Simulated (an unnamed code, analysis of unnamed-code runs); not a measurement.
# Charge state 0 of V_Na in Na2MoO4 (Fd-3m), part 2 of 2

How does the lattice of Na2MoO4 (Fd-3m) respond to V_Na at charge 0, and which states lie at the filling edge? The model is a cell of 56 host atoms with 1 Na taken out.

unnamed code; plane-wave PAW DFT, PBEsol; relaxation and single points of a defect supercell.

So far: Set-up; Relaxation, PBEsol.

## 3. Single point on the relaxed structure

Level of this step: plane-wave PAW DFT, PBEsol; single point of a neutral defect supercell on the structure relaxed with PBEsol (unnamed code).

This run also reports how far each state near the gap is spread, and the spin density at the nuclei.

Contents of q0_M1.point/input.yaml:

```yaml
crystal:
  checkpoint: "../q0_M1.relax_smeared.run"
  host: checkpoint
basis:
  ecutwfc: 420
  xc_grid: 2
hamiltonian:
  xc: pbesol
kpoints:
  mp_grid: { grid: [1, 1, 1] }
magnetization:
  spin_polarized: true
  initial_magnetization: 1
  spin_locking: { lock_magnetization: hard }
scf:
  occupations: { method: fermi_dirac, width: 0.01 }
  max_iter: 100
output:
  forces: true
  eigenvalues: true
  charged_corrections:
    epsilon: 2.94
    static_epsilon: 6.43
    defect_position: [0.375, 0.625, 0.875]
  eigenstates: { localisation: true }
  populations: true
  efg: {}
  band_densities: [{ bands: [v1, v1] }, { bands: [c1, c1] }]
  write_density: true
  write_potential: true
  volumetric_format: npy
  elf: true
checkpoint:
  read: "../q0_M1.relax_smeared.run"
  write: "../q0_M1.point.run"
  compress: false
  write_wavefunctions: false
  write_every: 100000
```

Command:

```console
dft run input.yaml --threads 4 --pin off --max-ram 7536MiB --backend cpu --events-out ev --progress --plain --runs-dir out
```

Numbers of over 12 decimals in the logs are rounded to 6 here.

What it wrote:

```text
[...]
crystal.checkpoint: the structure is that of <dir>, a `relax` run, at its step 6: its result, under pbesol at a charge of 0 e; 55 atoms read, 0 with a starting moment; crystal.structure_sha256 for this input is
Mo: output.efg is read without spin–orbit coupling, which moves field gradients at and beside such atoms by some per cent and up to a factor of two; PAW files take it under magnetization.noncollinear and magnetization.spin_orbit
[...]
Crystal: 55 atoms, lattice volume = 750.032 Å³
Basis set: ecut = 420 eV, 14771 PW (Γ), exchange–correlation on 128×128×128 points (8 copies of the dense FFT grid, shifted against one another)
Bands: 275, of which v1, the nominal top of the filled ones, is band 220 counted from 1 (219 counted from 0)
Symmetry: 1 space group operations
[...]
k-points: 1
[...]
Starting moments: Σ|m| = 1 μB on 55 of 55 sites; this step starts from the density that it was given
[...]
SCF iter   1: F=—  HF=-79294.509941 eV  |F-HF|=—  |Δ(HF+E_count)|=         —  Δρ=1.14e-6 (↑4.35e-7 ↓1.14e-6)  dr2=1.89e-8  dr2_m=1.81e-9  M=1.000 μB ∫|m|=1.246 μB  β_m=0.30  ethr=1.36e-11  ⟨swp⟩=4.0  Hψ=866  notcnv=0
[...]
SCF iter   2: F=-79294.509941 eV  HF=-79294.509941 eV  |F-HF|=8.43e-9  |Δ(HF+E_count)|=    0.00e0  Δρ=9.33e-7 (↑4.01e-7 ↓9.33e-7)  dr2=1.36e-8  dr2_m=8.37e-10  M=1.000 μB ∫|m|=1.246 μB  ethr=4.30e-12  ⟨swp⟩=6.5  Hψ=2390  notcnv=0
SCF 1 converged in 2 iterations: F = -79294.509941 eV  dr2 = 1.36e-8
[...]
SCF converged after 2 iterations
Magnetization: 1.0000 μB (220.0000 up, 219.0000 down)
Absolute magnetization: 1.2460 μB (∫|ρ↑−ρ↓|, with the PAW one-centre terms)
[...]
Per-site moments (μB) at R_I (Å): [(-3.867284082562394e-5, 0.981569), (-2.8082730512481872e-5, 0.962634), (-3.84419984108028e-5, 0.981563), [... 52 left out ...]
Free energy (F): -79294.509941 eV
[...]
Internal energy: -79294.492959 eV  (E = F + TS)
E sigma→0 (E₀):  -79294.501450 eV
Entropy (-TS):   -0.016982 eV (-0.309 meV/atom)
Fermi energy:    3.956331 (↑ 6.145029, ↓ 3.956331) eV
[...]
--- Forces (eV/Å), atoms counted from 1 ---
  atom   1  Na    -0.00040254    -0.00006593    -0.00014686
  atom   2  Na    -0.00024704     0.00066888     0.00017500
  [... 3 atoms left out ...]
  atom   6  Na    -0.00158164     0.00185432    -0.00127369
  atom   7  Na     0.00097389    -0.00167800     0.00120224
  [... 1 atom left out ...]
  atom   9  Na     0.00150998    -0.00001301     0.00113846
  [... 14 atoms left out ...]
  atom  24  O      0.00299999     0.00224290     0.00316922
  [... 4 atoms left out ...]
  atom  29  O     -0.00063713     0.00046457     0.00213325
  [... 3 atoms left out ...]
  atom  33  O      0.00051378    -0.00054888    -0.00061216
  [... 9 atoms left out ...]
  atom  43  O     -0.00233632    -0.00030121     0.00043353
  [... 5 atoms left out ...]
  atom  49  O     -0.00140697    -0.00268918    -0.00183257
  [... 3 atoms left out ...]
  atom  53  O     -0.00137088     0.00263568     0.00005805
  [... 2 atoms left out ...]
  max |Σ_I F_I| component: 4.31e-5 eV/Å
--- PAW observables at the nuclei: V_zz in 10²¹ V/m², potentials from the cell's mean, atoms counted from 1 ---
  [... 2 lines on atoms farther from the defect left out ...]
  atom   2  Na V_zz =    +0.997835   η = 0.1985   by run symmetry: allowed
            electrostatic potential = -978.668674 V   contact ρ = 5875.946347 e/Å³   contact ρ_s (e/Å³): all electrons -0.007461, valence -0.007354
  [... 6 lines on atoms farther from the defect left out ...]
  atom   6  Na V_zz =    +0.997283   η = 0.2001   by run symmetry: allowed
[...]
atom   7  Na V_zz =    +0.996727   η = 0.1978   by run symmetry: allowed
[...]
atom   9  Na V_zz =    +0.997415   η = 0.1995   by run symmetry: allowed
[...]
atom  24  O  V_zz =    -1.353124   η = 0.4544   by run symmetry: allowed
[...]
atom  29  O  V_zz =    -1.349882   η = 0.4611   by run symmetry: allowed
[...]
atom  33  O  V_zz =    -1.357427   η = 0.4497   by run symmetry: allowed
[...]
atom  43  O  V_zz =    -1.345823   η = 0.4679   by run symmetry: allowed
[...]
atom  49  O  V_zz =    -1.350260   η = 0.4602   by run symmetry: allowed
[...]
atom  53  O  V_zz =    -1.357122   η = 0.4503   by run symmetry: allowed
[...]
--- Band table (eV) ---
[...]
--- Löwdin populations: 55 sites ---
  site symbol       q [e]    m [muB]
     0     Na      8.2583    -0.0008
     1     Na      8.2542    -0.0008
  [... 3 atoms left out ...]
     5     Na      8.2542    -0.0008
     6     Na      8.2542    -0.0008
  [... 1 atom left out ...]
     8     Na      8.2542    -0.0008
  [... 14 atoms left out ...]
    23      O      6.6203     0.0493
  [... 4 atoms left out ...]
    28      O      6.6204     0.0492
  [... 3 atoms left out ...]
    32      O      6.6204     0.0496
  [... 9 atoms left out ...]
    42      O      6.6205     0.0489
  [... 5 atoms left out ...]
    48      O      6.6205     0.0491
  [... 3 atoms left out ...]
    52      O      6.6204     0.0496
  [... 2 atoms left out ...]
  spilling = 0.004652 (of n_electrons = 439.000000)
--- Band densities, each state counted as filled ---
  window                                       electrons  max residual (eV)  cut levels
  bands: [v1, v1]                    1.000000 + 1.000000             8.7e-9           1
  bands: [c1, c1]                    1.000000 + 1.000000             1.2e-5           2
```

Elapsed: 13 s, on 4 threads of Arm Neoverse V2, shared host; peak memory 1.4 GiB; 47 s of CPU time.

States next to the filling edge at the first k-point, on the run's own zero (eigenstates.tsv). The participation number counts the atoms that a state is spread over, of 55; bands count from 0.

```tsv
spin	band	energy (eV)	occupation	participation	largest share on	share
down	214	3.885	1.00	21.2	O37	0.11
down	215	3.885	1.00	21.2	O37	0.11
down	216	3.922	0.97	16.8	O29	0.09
down	217	3.924	0.96	24.7	O48	0.05
down	218	3.955	0.54	24.3	O36	0.07
down	219	3.955	0.53	24.3	O38	0.07
down	220	8.413	0.00	17.9	Mo16	0.13
down	221	8.413	0.00	17.9	Mo16	0.12
down	222	8.461	0.00	17.5	Mo21	0.12
down	223	8.461	0.00	17.5	Mo18	0.13
down	224	8.489	0.00	16.4	Mo16	0.13
up	214	3.826	1.00	23.6	O44	0.09
up	215	3.826	1.00	23.6	O36	0.07
up	216	3.833	1.00	20.4	O24	0.08
up	217	3.871	1.00	26.1	O46	0.07
up	218	3.871	1.00	26.1	O37	0.07
up	219	3.891	1.00	24.7	O34	0.05
up	220	8.403	0.00	17.8	Mo16	0.12
up	221	8.403	0.00	17.9	Mo16	0.12
up	222	8.450	0.00	17.3	Mo21	0.12
up	223	8.450	0.00	17.3	Mo18	0.13
up	224	8.473	0.00	17.8	Mo21	0.09
```

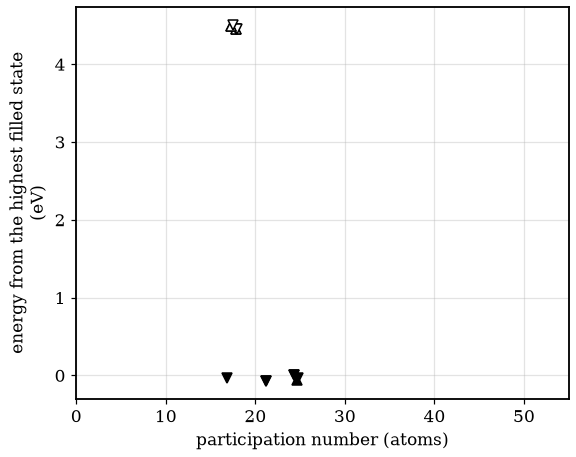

States next to the filling edge at the first k-point: energy against spread. Filled marks are occupied, open marks empty; triangles up and down are the spins.

Valence electrons by atom (Löwdin), nearest atoms first, with the excess over far atoms of the same element, which can also hold differences between inequivalent host sites (the log counts sites from 0):

```tsv
atom	distance from the centre (Å)	electrons	excess
O33	2.51	6.620	-0.072
O24	2.51	6.620	-0.072
O53	2.51	6.620	-0.072
O49	2.51	6.620	-0.072
O29	2.51	6.620	-0.072
O43	2.51	6.621	-0.072
Na2	3.08	8.254	-0.006
Na6	3.08	8.254	-0.006
```

The largest moments in the atoms' spheres: O44 0.04, O36 0.04, O38 0.04, O39 0.04, O45 0.04, O47 0.04 μB.

Isotropic hyperfine couplings from the contact spin densities (Fermi contact term with core polarisation, no dipolar part), the largest:

```tsv
atom	isotope	distance from the centre (Å)	contact spin density (e/Å³)	A (MHz)
Mo20	95Mo	3.85	-0.0755	3.3
Mo17	95Mo	3.85	-0.0755	3.3
Mo21	95Mo	3.85	-0.0755	3.3
Mo19	95Mo	3.85	-0.0754	3.3
Mo18	95Mo	3.85	-0.0753	3.3
Mo23	95Mo	3.86	-0.0753	3.3
Mo22	95Mo	5.90	-0.0475	2.1
Mo16	95Mo	5.90	-0.0475	2.1
Na9	23Na	3.08	-0.00747	-1.3
Na2	23Na	3.08	-0.00746	-1.3
```

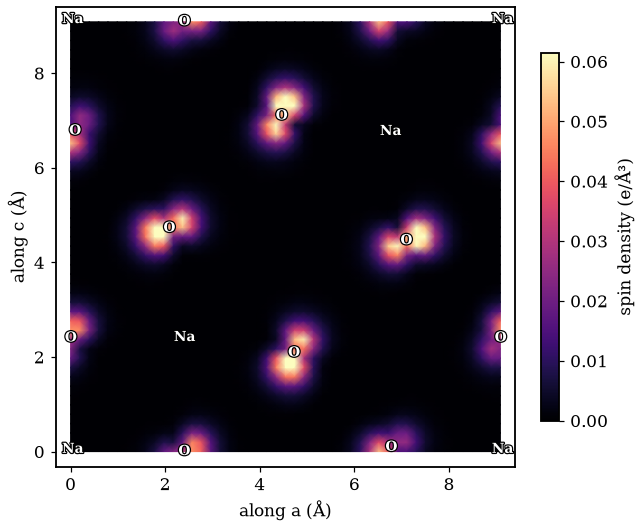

Spin density in the ac plane at fractional y = 0.625, through the centre, with atoms of Na and O within 0.45 Å of it.

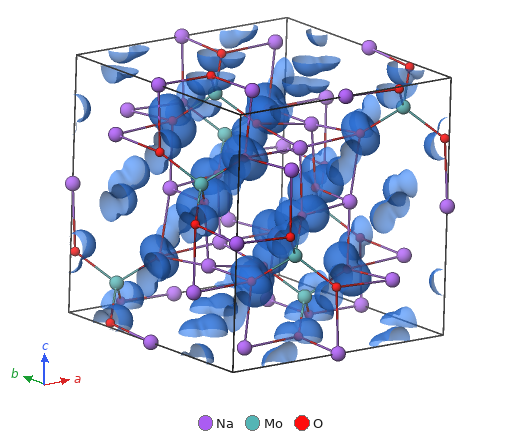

Surface of spin density = 0.0051 e/Å³, which holds about 70 % of the integral of its size.

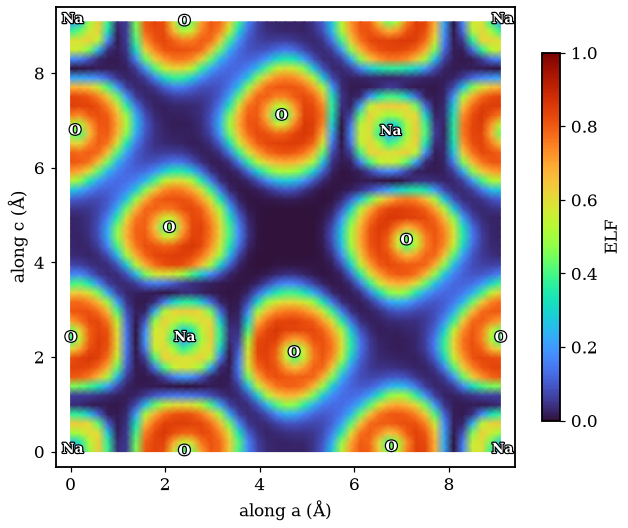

ELF in the ac plane at fractional y = 0.625, through the centre, with atoms of Na and O within 0.45 Å of it. It is the smooth field of the valence electrons, not physical close to the nuclei.

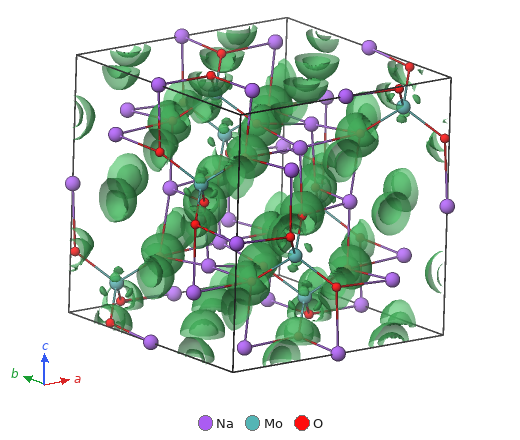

Surface of ELF = 0.8.

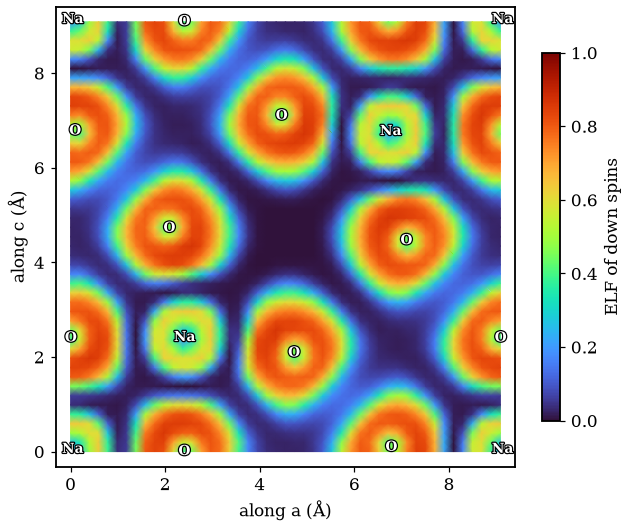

ELF of down spins in the ac plane at fractional y = 0.625, through the centre, with atoms of Na and O within 0.45 Å of it. It is the smooth field of the valence electrons, not physical close to the nuclei.

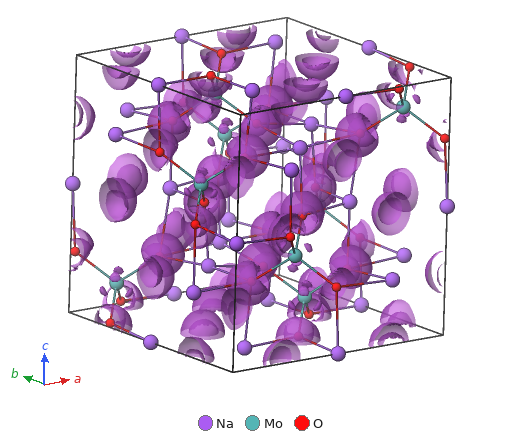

Surface of ELF of down spins = 0.8.

From the caveats of place-levels on the PBEsol run of this state at the zone centre alone, each cut to its opening words:

- charge 0 (1 μB): its only k-point is the zone centre, where a defect's energies can be off by tenths of an eV or more
- charge 0 (1 μB): flagged: stability check not made

## 4. Outcome

- charge: 0
- total moment: 1.00 μB, locked in the input
- energy gained in the first finished relaxation of this state as set up: 1.46 eV, from the randomly displaced start
- largest displacement from the ideal sites: 0.14 Å
- atoms nearest to the centre: O 2.51, O 2.51, O 2.51, O 2.51, O 2.51, O 2.51 Å
- states at the filling edge: filled in part
- largest moment in an atom's sphere: 0.04 μB on O44; 5 others come within a tenth of that

In words: At charge 0 the cell relaxes by 1.46 eV from its start (a figure that depends in part on that start) in its first finished relaxation; after the last one (PBEsol) atoms stand up to 0.14 Å from the ideal sites. place-levels (PBEsol) holds charge 0 at 1 μB, and puts (0/−1) at 0.28 eV above the valence top, with a gap of 4.45 eV. The energy fell by 1.459 eV from the randomly displaced start; against the sites as typed, Na4 ends farthest off, by 0.14 Å, once the mean shift is taken out. Under PBEsol at the zone centre alone, some levels at the filling edge are filled in part, under a smearing of 0.01 eV. Limits: sampling at the zone centre alone can move energies of charged and open-shell states by tenths of an eV or more in cells of this size; PBEsol makes the gap too small and tends to spread out bound carriers.

[Logs are printed without paths, hosts, clocks, repeated set-up lines and the standing remarks that a program may print on its own settings, such as how far it seeks lower states.]

[Hosts, paths, dates, database ids (printed as entryN), source tags and the programs' standing remarks are cut or masked in the printed files.]

[A defect's name tells the site on which it was built; relaxed atoms can leave that site.]

[For some hosts the program warned that the k-mesh of the response run may be too coarse for force constants and the static dielectric constant; such warnings are not shown here.]
